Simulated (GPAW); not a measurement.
Two runs on BaS (Fm-3m).

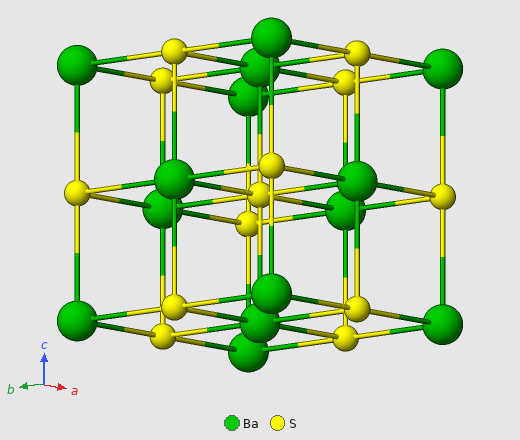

The structure (barium green, sulfur yellow). Some periodic images of atoms are drawn too.

The structure is cubic, space group Fm-3m (No. 225). The conventional cell has a = 6.387 Å, b = 6.387 Å, c = 6.387 Å, α = 90.00°, β = 90.00°, γ = 90.00°. Nearest to Ba lie 6 S at 3.19 Å. Nearest to S lie 6 Ba at 3.19 Å. Farther neighbours and most contacts between anions are not listed.

```
Ba S
1.0
     0.00000    3.19375    3.19375
     3.19375    0.00000    3.19375
     3.19375    3.19375    0.00000
Ba S
1 1
Direct
  0.00000 0.00000 0.00000
  0.50000 0.50000 0.50000
```

The cell and positions come from the Crystallography Open Database and are kept as given unless a step says otherwise. Spin-orbit coupling is left out unless a run names it.

The first (GPAW, G0W0 on PBE, PAW, 4×4×4 mesh, 271 bands, screening to 150 eV, Godby-Needs plasmon pole) moved the gap on the mesh from 2.13 eV to 3.45 eV.

**Question.** What gap does the second give (GPAW, G0W0 with rALDA vertex on PBE, PAW, 4×4×4 mesh, 126 bands, screening to 90 eV, Godby-Needs plasmon pole)?

3.45 eV, that is −0.004 eV from the first. 

These stock PAW sets were not made for GW.

In the G0W0 with rALDA vertex run levels were corrected at 2 k points alone, so a gap called «on the mesh» is the least over those, and an edge elsewhere would be missed.

Wall times in the study that this comes from, which may hold more runs than are used here (GPAW, PBE, BaS, 2 atoms, k-mesh 4×4×4, cutoff 450 eV), all on 4 MPI ranks of Intel Xeon Platinum 8259CL at 2.50GHz (Skylake/Cascade Lake), shared host:

| run | bands | screening cutoff | frequencies | wall time |
| --- | --- | --- | --- | --- |
| states at fixed density | 281 | – | – | 12 s |
| GW | 271 | 150 eV | plasmon pole | 15 min |
| GW | 126 | 90 eV | plasmon pole | 2.6 min |

Each time is that of one step. Some steps read the files of earlier runs, which need not all be listed here.

[Paths, hosts, dates, memory and timing lines, banners, echoed tables and standing remarks are left out of the program output.]

[Logs are printed without paths, hosts, clocks, repeated set-up lines and the standing remarks that a program may print on its own settings, such as how far it seeks lower states.]

[Runs of the session that timed out or met a known fault of the program may be left out.]

[Hosts, paths, dates, database ids (printed as entryN), source tags and the programs' standing remarks are cut or masked in the printed files.]
